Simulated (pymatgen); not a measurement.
# Co₃Mo₃C seen with X-rays and with neutrons

Co₃Mo₃C, cubic, space group Fd3̄m (No. 227), a = 11.066 Å (computed by DFT). Both patterns were computed from this one structure by kinematic theory, for X-rays of 0.4138 Å and neutrons of 1.594 Å (nuclear scattering alone). The axis d doesn’t depend on the wavelength, so lines of the same planes stand at the same place.

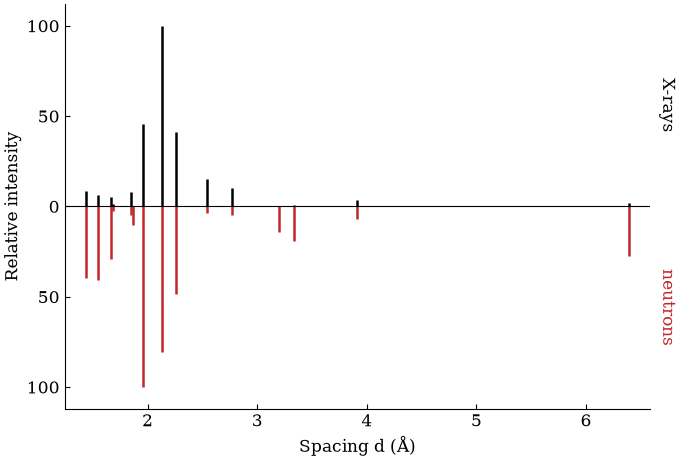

In the range that both cover, (511) (d = 2.130 Å) is the strongest line with X-rays and (440) (d = 1.956 Å) with neutrons. (440) goes from 46 % with X-rays to 100 % with neutrons. X-rays scatter from electrons, so Mo with 42 of them outweighs C with 6, and the atoms' scattering falls off towards small d. Neutrons scatter from nuclei, without such a fall-off, and with scattering lengths that have nothing to do with the number of electrons: 6.7 fm for Mo, 2.5 fm for Co and 6.6 fm for C. The X-ray pattern was computed with B factors of 1.1 to 1.4 Å², the neutron pattern with B factors of 0.4 to 0.5 Å². Both patterns are scaled to their strongest line in the range shown; lines under about 1 % are missing. Whether Co₃Mo₃C takes this structure at room conditions isn't tested here.

Wall times of the underlying runs (pymatgen, Co3Mo3C), all on 1 thread of Intel Xeon Platinum 8259CL at 2.50GHz (Skylake/Cascade Lake), shared host:

| run | wall time |
| --- | --- |
| X-ray powder pattern | 2.4 s |
| neutron powder pattern | 2.3 s |
